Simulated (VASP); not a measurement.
# The band structure of LaSb

LaSb, cubic, space group Fm3̄m (No. 225), a = 6.490 Å. The plot shows bands computed with LDA and spin–orbit coupling in VASP (a plane-wave cutoff of 350 eV and 6 × 6 × 6 k-points). Dots are the computed points. Zero is the Fermi level.

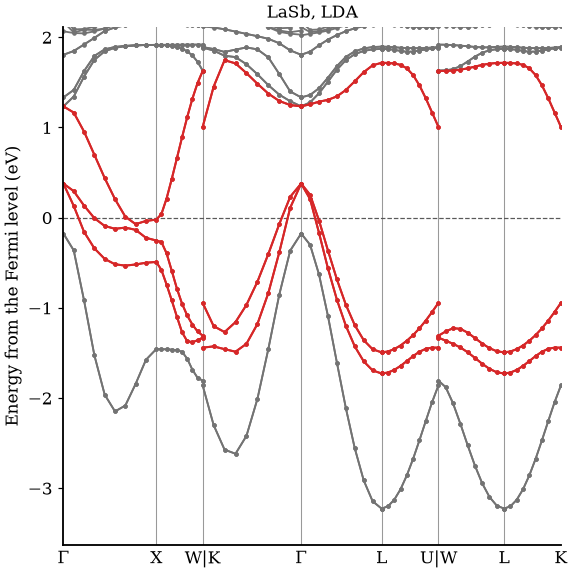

Three bands cross the Fermi level on these lines, each for both spins, so there is no gap. The lowest of them runs from −1.73 eV at L to 0.38 eV at Γ. Another, higher up, runs from −1.49 eV at L to 0.38 eV at Γ.

The run (VASP, SCF and bands, LDA, spin-orbit, LaSb, 2 atoms, k-mesh 6×6×6, cutoff 350 eV) took 66 s on 4 MPI ranks of AMD EPYC 9R14 (Zen 4), shared host.
